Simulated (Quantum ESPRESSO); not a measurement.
# WC: crystal structure

WC, cubic, space group Fm3̄m (No. 225); a = 4.382 Å. Cell and atoms were relaxed with PBE in Quantum ESPRESSO.

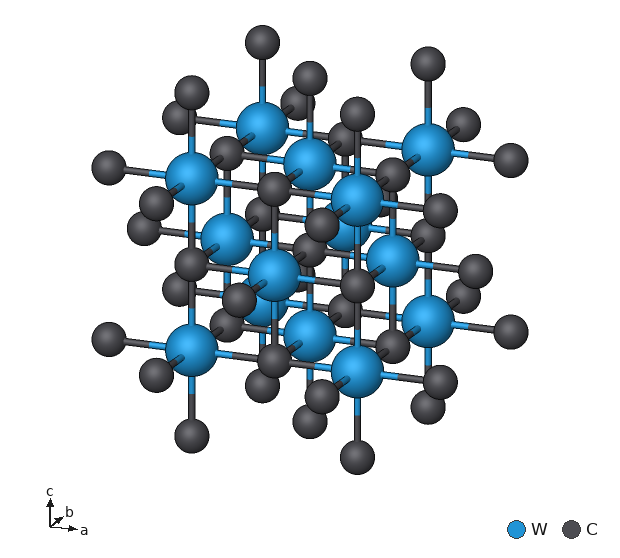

Atoms beyond the cell are drawn where they complete the neighbours of those inside.

## Questions

1. By how many C atoms is W surrounded, and in which shape?
2. And seen from C: to which atoms is it bound?
3. Which formula do these two numbers give?

## Answers

1. Six C, at the corners of a regular octahedron, 2.19 Å away.
2. To six W.
3. Each W has 6 bonds to C and each C has 6 to W, so there is 6/6 = 1 C for each W: WC.

The run (Quantum ESPRESSO's pw.x, cell relaxation, PBE, spin-orbit, WC, 2 atoms, k-mesh 12×12×12, cutoff 1115.7 eV) took 47 s on 8 MPI ranks of AMD EPYC 7B13 (Zen 3), shared host.

[This study's Quantum ESPRESSO runs used version 7.5.]
